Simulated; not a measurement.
# H on the N site in AlGaN₂: how the atoms around it move

H on the N site in AlGaN₂, a crystal with space group P3m1: charge state +2, in a supercell of 72 atoms. The atoms were relaxed with PBEsol.

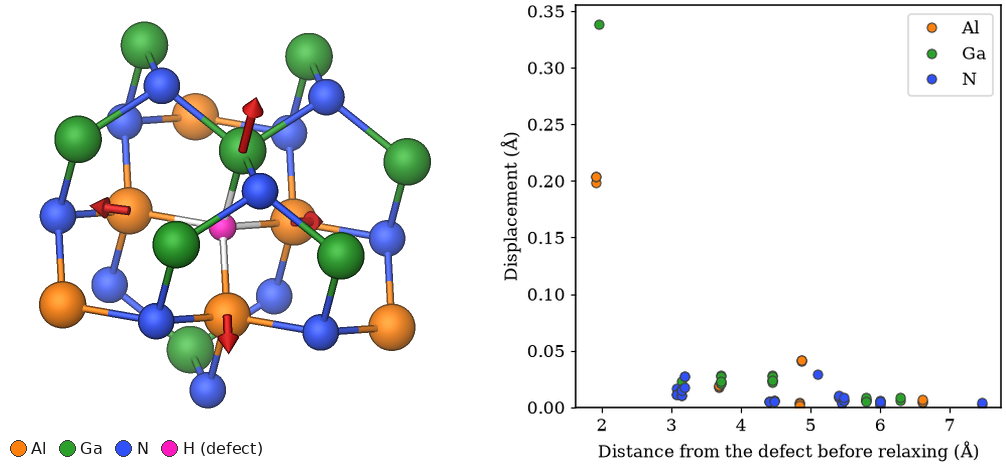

Left: the surroundings of the defect before relaxing, with arrows 4 times as long as the displacements. Right: how far each other atom moves.

The nearest neighbours of the H atom are three Al and one Ga. Their distance from it grows from 1.92 to 2.16 Å on average. The largest displacement of another atom is 0.34 Å; beyond 4.7 Å, half the shortest distance between a defect and its periodic image, no atom moves by more than 0.05 Å.

The run (relaxation of atoms, PBEsol, Al18Ga18HN35, 72 atoms, charge +2, k-mesh 1×1×1, cutoff 420 eV) took 79 s on 4 threads of Arm Neoverse V2, shared host.
